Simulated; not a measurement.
# Ag on the Al site in AlN: how the atoms around it move

Ag on the Al site in AlN, a crystal with space group P6₃mc: charge state +1, in a supercell of 72 atoms whose total spin moment was set to 1 μB. The atoms were relaxed with r²SCAN.

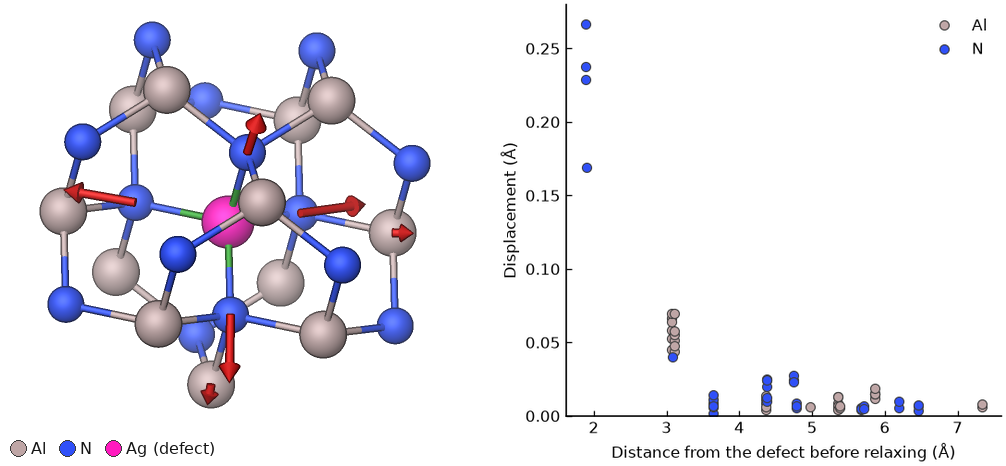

Left: the surroundings of the defect before relaxing, with arrows 6 times as long as the displacements. Right: how far each other atom moves.

The nearest neighbours of the Ag atom are four N. Their distance from it grows from 1.89 to 2.12 Å on average. The largest displacement of another atom is 0.27 Å; beyond 4.7 Å, half the shortest distance between a defect and its periodic image, no atom moves by more than 0.03 Å.

Measured cost: 4.3 min on 4 threads of Arm Neoverse V1, shared host (relaxation of atoms, r2SCAN, spin-polarised, Al35AgN36, 72 atoms, charge +1, k-mesh 1×1×1, cutoff 500 eV).
